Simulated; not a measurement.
# C2H8OSSi: a spread of methods and bases, part 2 of 2

Gaussian basis; the settings change from run to run. The steps go on from the part before.

### Step 7. PBE/def2-SVPD

Input file in.yaml:

```yaml
crystal:
  periodic: [false, false, false]
  atoms:
    - {symbol: C, position_ang: [-1.461984, 0.829380, 1.167295]}
    - {symbol: O, position_ang: [-0.105983, 0.873280, 0.789252]}
    - {symbol: Si, position_ang: [0.461906, 0.143212, -0.568803]}
    - {symbol: C, position_ang: [0.659464, -1.693955, -0.372732]}
    - {symbol: S, position_ang: [2.395124, 0.925025, -0.992003]}
    - {symbol: H, position_ang: [-2.128525, 1.009683, 0.314864]}
    - {symbol: H, position_ang: [-1.720663, -0.138145, 1.612186]}
    - {symbol: H, position_ang: [-1.636296, 1.607801, 1.912267]}
    - {symbol: H, position_ang: [-0.489313, 0.456020, -1.672790]}
    - {symbol: H, position_ang: [1.006337, -2.147863, -1.304048]}
    - {symbol: H, position_ang: [-0.295984, -2.154644, -0.107911]}
    - {symbol: H, position_ang: [1.379747, -1.925717, 0.415245]}
    - {symbol: H, position_ang: [1.956571, 2.181221, -1.178020]}
basis:
  gaussian: {orbitals: def2-SVPD}
hamiltonian: {xc: {name: PBE}}
```

Command:

```bash
dft run in.yaml --threads 4 --pin off --events-out ev --progress --plain --max-ram 10444MiB
```

Standard output:

```text
Functional definition: PBE
  name "PBE"
  cite "Perdew, Burke & Ernzerhof, Phys. Rev. Lett. 77, 3865 (1996) doi:10.1103/PhysRevLett.77.3865"
  parent pbe
  parameter kappa = 0.804
  parameter beta = 0.06672455060314922
  exchange = pbe_x(kappa = kappa, mu = beta*pi^2/3)
  correlation = pbe_c(beta = beta)
1533 factors; their error is unknown
mean field evaluation 1: about -22931.1293 eV, gradient 7.5e1 eV
mean field evaluation 2: about -22895.6769 eV, gradient 1.4e2 eV
mean field evaluation 4: about -22943.5443 eV, gradient 1.0e1 eV
mean field evaluation 8: about -22943.7658 eV, gradient 2.0e-1 eV
mean field evaluation 16: about -22943.7132 eV, gradient 3.6e-4 eV
mean field -22943.71321158 eV, -843.1659087183 hartree, gradient 4.8e-5 eV, S^2 0.000000; 0 other end points of the search recorded, 0 dependent functions left out
reference -22943.71326869 eV, -843.1659108169 hartree; 29, 29 occupied and 149, 149 virtual orbitals, 1533 factors
Total energy: -22943.71326869 eV, -843.1659108169 hartree
```

Run time: 1 s. Hardware: 4 threads of Intel Xeon 6975P-C, shared host; peak memory 0.25 GiB.

### Step 8. revPBE/def2-TZVP

Set apart from the defaults: unrestricted orbitals, a point charge of 1.00 e beside it, the search for lower states set to full.

in.yaml, as its differences from that of step 7:

```diff
@@ -17,3 +17,6 @@
 basis:
-  gaussian: {orbitals: def2-SVPD}
-hamiltonian: {xc: {name: PBE}}
+  gaussian: {orbitals: def2-TZVP, point_charges: [{charge: 1.00, position_ang: [5.797, -0.131, -0.177]}]}
+magnetization: {spin_polarized: true, initial_magnetization: 0}
+hamiltonian: {xc: {name: revPBE}}
+scf: {lower_state_search: full}
+output: {forces: true}
```

Launched as before.

Standard output, cut to the lines that bear on the results:

```text
Functional definition: revPBE
  name "revPBE"
  cite "Zhang & Yang, Phys. Rev. Lett. 80, 890 (1998) doi:10.1103/PhysRevLett.80.890"
  cite "Perdew, Burke & Ernzerhof, Phys. Rev. Lett. 77, 3865 (1996) doi:10.1103/PhysRevLett.77.3865"
[...]
1376 factors; their error is unknown
[...]
mean field -22964.30393248 eV, -843.9226037545 hartree, gradient 2.1e-5 eV, S^2 0.000000; 0 other end points of the search recorded, 0 dependent functions left out
[...]
reference -22964.30398889 eV, -843.9226058273 hartree; 29, 29 occupied and 186, 186 virtual orbitals, 1376 factors
Total energy: -22964.30398889 eV, -843.9226058273 hartree
Atom 0 at    -1.461984     0.829380     1.167295 Å, force    -0.701851     0.011955     0.194760 eV/Å
Atom 1 at    -0.105983     0.873280     0.789252 Å, force     0.953034     0.259572     0.114813 eV/Å
[...]
Atom 3 at     0.659464    -1.693955    -0.372732 Å, force     0.197644    -0.038001    -0.076809 eV/Å
Atom 4 at     2.395124     0.925025    -0.992003 Å, force     0.866681    -0.019077    -0.089361 eV/Å
Atom 5 at    -2.128525     1.009683     0.314864 Å, force    -0.180302     0.050549    -0.172403 eV/Å
Atom 6 at    -1.720663    -0.138145     1.612186 Å, force    -0.071917    -0.215924     0.115765 eV/Å
Atom 7 at    -1.636296     1.607801     1.912267 Å, force    -0.049684     0.187640     0.176128 eV/Å
Atom 8 at    -0.489313     0.456020    -1.672790 Å, force     0.069811     0.073722    -0.203170 eV/Å
Atom 9 at     1.006337    -2.147863    -1.304048 Å, force     0.050973    -0.169584    -0.231410 eV/Å
Atom 10 at    -0.295984    -2.154644    -0.107911 Å, force    -0.192832    -0.085249     0.056050 eV/Å
Atom 11 at     1.379747    -1.925717     0.415245 Å, force     0.137603    -0.128187     0.235267 eV/Å
Atom 12 at     1.956571     2.181221    -1.178020 Å, force     0.076394     0.298948    -0.036453 eV/Å
Dipole moment:    -0.849457    -0.095699     0.053427 e Å
```

It took 2.2 s on 4 threads of Intel Xeon 6975P-C, shared host; peak memory 0.34 GiB.

Largest force 0.994 eV/Å, dipole 4.11 D, ⟨S²⟩ 0.000.

### Step 9. PBEsol/def2-TZVPD

Set apart from the defaults: D4 dispersion.

in.yaml, as its differences from that of step 8:

```diff
@@ -17,6 +17,4 @@
 basis:
-  gaussian: {orbitals: def2-TZVP, point_charges: [{charge: 1.00, position_ang: [5.797, -0.131, -0.177]}]}
-magnetization: {spin_polarized: true, initial_magnetization: 0}
-hamiltonian: {xc: {name: revPBE}}
-scf: {lower_state_search: full}
+  gaussian: {orbitals: def2-TZVPD}
+hamiltonian: {xc: {name: PBEsol}, dispersion: d4}
 output: {forces: true}
```

Same command.

Standard output, cut to the lines that bear on the results:

```text
Functional definition: PBEsol
  name "PBEsol"
  cite "Perdew et al., Phys. Rev. Lett. 100, 136406 (2008) doi:10.1103/PhysRevLett.100.136406"
  cite "Perdew, Burke & Ernzerhof, Phys. Rev. Lett. 77, 3865 (1996) doi:10.1103/PhysRevLett.77.3865"
  parent pbesol
[...]
1508 factors; their error is unknown
[...]
mean field -22906.41542739 eV, -841.7952404304 hartree, gradient 3.0e-5 eV, S^2 0.000000; 0 other end points of the search recorded, 0 dependent functions left out
[...]
reference -22906.41549767 eV, -841.7952430131 hartree; 29, 29 occupied and 246, 246 virtual orbitals, 1508 factors
Total energy: -22906.51719121 eV, -841.7989801821 hartree
Atom 0 at    -1.461984     0.829380     1.167295 Å, force     0.120444    -0.021353    -0.058519 eV/Å
Atom 1 at    -0.105983     0.873280     0.789252 Å, force     0.185181     0.180222     0.219269 eV/Å
[...]
Atom 3 at     0.659464    -1.693955    -0.372732 Å, force     0.000915     0.265473    -0.033569 eV/Å
Atom 4 at     2.395124     0.925025    -0.992003 Å, force     0.206369    -0.296237     0.047207 eV/Å
Atom 5 at    -2.128525     1.009683     0.314864 Å, force    -0.227737     0.057462    -0.279259 eV/Å
Atom 6 at    -1.720663    -0.138145     1.612186 Å, force    -0.099498    -0.307068     0.147823 eV/Å
Atom 7 at    -1.636296     1.607801     1.912267 Å, force    -0.067687     0.251960     0.244576 eV/Å
Atom 8 at    -0.489313     0.456020    -1.672790 Å, force    -0.161818     0.056834    -0.168248 eV/Å
Atom 9 at     1.006337    -2.147863    -1.304048 Å, force     0.100282    -0.135448    -0.278873 eV/Å
Atom 10 at    -0.295984    -2.154644    -0.107911 Å, force    -0.285088    -0.124737     0.074529 eV/Å
Atom 11 at     1.379747    -1.925717     0.415245 Å, force     0.217681    -0.065274     0.234669 eV/Å
Atom 12 at     1.956571     2.181221    -1.178020 Å, force    -0.127116     0.305305    -0.050172 eV/Å
Dipole moment:    -0.377906    -0.120184     0.042660 e Å
```

It took 2.1 s on 4 threads of Intel Xeon 6975P-C, shared host; peak memory 0.43 GiB.

Largest force 0.365 eV/Å, dipole 1.92 D.

### Step 10. wB97/def2-TZVPD

in.yaml, as its differences from that of step 9:

```diff
@@ -18,3 +18,3 @@
   gaussian: {orbitals: def2-TZVPD}
-hamiltonian: {xc: {name: PBEsol}, dispersion: d4}
+hamiltonian: {xc: {name: wB97}}
 output: {forces: true}
```

Same command.

Standard output, cut to the lines that bear on the results:

```text
Functional definition: wB97
  name "wB97"
  cite "Chai & Head-Gordon, J. Chem. Phys. 128, 084106 (2008) doi:10.1063/1.2834918"
  cite "Becke, J. Chem. Phys. 107, 8554 (1997) doi:10.1063/1.475007"
[...]
  # The coefficients of nought are those of the uniform gas.
[...]
      + integral(e_c_pw_opposite_spin*poly(b97_u_opposite, 1, cos1, cos2, cos3, cos4))
1508 factors; their error is unknown
731 factors; integrals over basis functions are off by at most 4.1e-5 eV
[...]
mean field -22967.98673540 eV, -844.0579442655 hartree, gradient 5.6e-5 eV, S^2 0.000000; 0 other end points of the search recorded, 0 dependent functions left out
[...]
reference -22967.98671802 eV, -844.0579436265 hartree; 29, 29 occupied and 246, 246 virtual orbitals, 1508 factors
Total energy: -22967.98671802 eV, -844.0579436265 hartree
[...]
Atom 3 at     0.659464    -1.693955    -0.372732 Å, force    -0.025729     0.044312     0.007525 eV/Å
Atom 4 at     2.395124     0.925025    -0.992003 Å, force    -0.183123     0.145916    -0.013653 eV/Å
Atom 5 at    -2.128525     1.009683     0.314864 Å, force    -0.003319     0.011232    -0.035874 eV/Å
Atom 6 at    -1.720663    -0.138145     1.612186 Å, force     0.008537    -0.028029     0.006473 eV/Å
Atom 7 at    -1.636296     1.607801     1.912267 Å, force    -0.016720     0.009052     0.013344 eV/Å
Atom 8 at    -0.489313     0.456020    -1.672790 Å, force     0.041945    -0.001909     0.049585 eV/Å
Atom 9 at     1.006337    -2.147863    -1.304048 Å, force     0.003679    -0.008003    -0.010365 eV/Å
Atom 10 at    -0.295984    -2.154644    -0.107911 Å, force    -0.011049    -0.018603     0.005857 eV/Å
Atom 11 at     1.379747    -1.925717     0.415245 Å, force     0.009467    -0.003465     0.007050 eV/Å
Atom 12 at     1.956571     2.181221    -1.178020 Å, force     0.078650    -0.163378     0.025562 eV/Å
Dipole moment:    -0.423740    -0.119334     0.031778 e Å
```

Wall time 6 s (4 threads of Intel Xeon 6975P-C, shared host); peak memory 0.81 GiB.

Largest force 0.249 eV/Å, dipole 2.12 D.

### Step 11. The runs in one table

| level | charge | multiplicity | geometry | functions | energy (eV) | time |
| --- | --- | --- | --- | --- | --- | --- |
| r2SCAN0/def2-SVP | 0 | 1 | relaxed | 118 | -22953.016 | 2.5 s |
| B3LYP/def2-TZVPD | -1 | 2 | shaken | 275 | -22965.905 | 12 s |
| B97M-V/def2-TZVPP | 0 | 1 | relaxed | 289 | -22963.831 | 26 s |
| RPBE/x2c-TZVPPall | 0 | 1 | relaxed | 289 | -23017.484 | 1.6 s |
| r2SCAN0/def2-TZVPD | 0 | 1 | relaxed | 275 | -23007.786 | 5.5 s |
| PBE/def2-SVPD | 0 | 1 | relaxed | 178 | -22943.713 | 1 s |
| revPBE/def2-TZVP | 0 | 1 | relaxed, point charge | 215 | -22964.304 | 2.2 s |
| PBEsol/def2-TZVPD | 0 | 1 | relaxed | 275 | -22906.517 | 2.1 s |
| wB97/def2-TZVPD | 0 | 1 | relaxed | 275 | -22967.987 | 6 s |

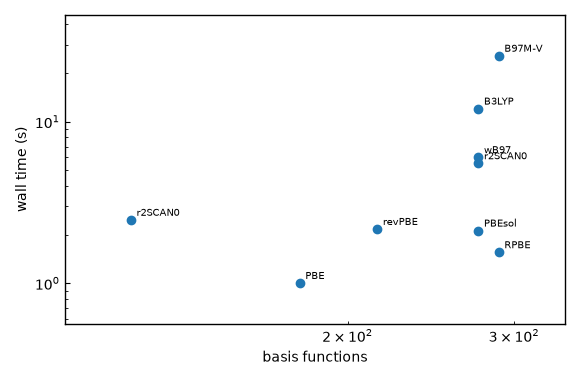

Wall time against the number of basis functions (shared host).

### Step 12. Summary of results

This closing draws on all 2 parts.

| quantity | value |
| --- | --- |
| runs | 9 |
| quickest | PBE/def2-SVPD, 1 s |
| slowest | B97M-V/def2-TZVPP, 26 s |
| spread of total energies, same state and geometry | 111.0 eV |
| dipole, same state and geometry | 1.92 to 2.28 D |

What this shows: Run time spans a factor of 26, from PBE/def2-SVPD to B97M-V/def2-TZVPP. The jobs differ in tasks and options as well as level. Total energies at one charge and spin differ by 111 eV between levels, so only differences within one level mean anything. Some of these runs are scalar-relativistic and others not, which shifts the totals of all-electron atoms past neon by several eV an atom and more; core potentials, where a basis has them, take the core out of the total altogether. At the PBE0-D4/def2-TZVP geometry and in the same state, the sound runs without point charges leave forces up to 0.61 eV/Å (r2SCAN0/def2-SVP). At that geometry and state the dipole changes by 19 % between the lowest and highest value.
